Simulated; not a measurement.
# Reflectivity of SnS₂

Berndtite-2T (SnS₂) in the trigonal space group P3̄m1, with a = 3.639 Å and c = 5.868 Å. The program computed the response with LDA, for independent particles, on a mesh of 9 × 9 × 5 k-points, with Gaussian lines of 0.17 eV full width. The curve follows from the dielectric function for the field across the optic axis.

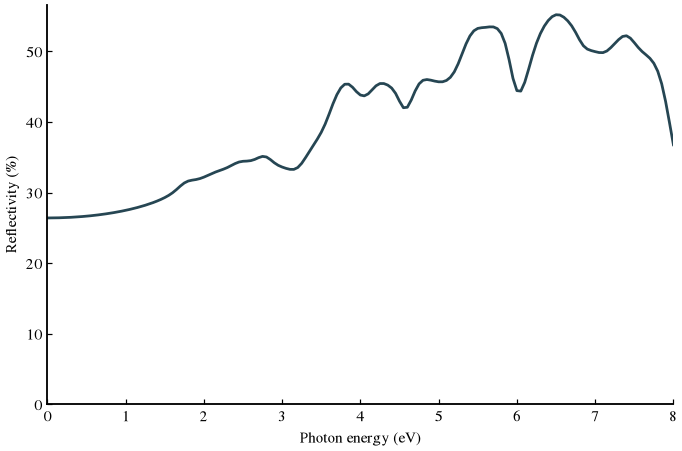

At normal incidence a surface in air reflects 27.5 % of light of 1.0 eV.

Small bumps, above all near the onset, can be left over from the k-mesh. Excitons are missing, so measured absorption is stronger near its onset. Local fields are left out too. The smallest gap of all, 1.27 eV on the mesh, is indirect; the weak absorption that sets in there needs phonons and is missing here. LDA as a rule gives too small gaps, so direct absorption probably starts at a higher energy in the real crystal. Spin–orbit coupling, sizeable for Sn, isn't included.

Measured cost: 50 s on 4 threads of Arm Neoverse V1, shared host (SCF and optical response, LDA, SnS2, 3 atoms, k-mesh 7×7×4, cutoff 420 eV, dense mesh 9×9×5).
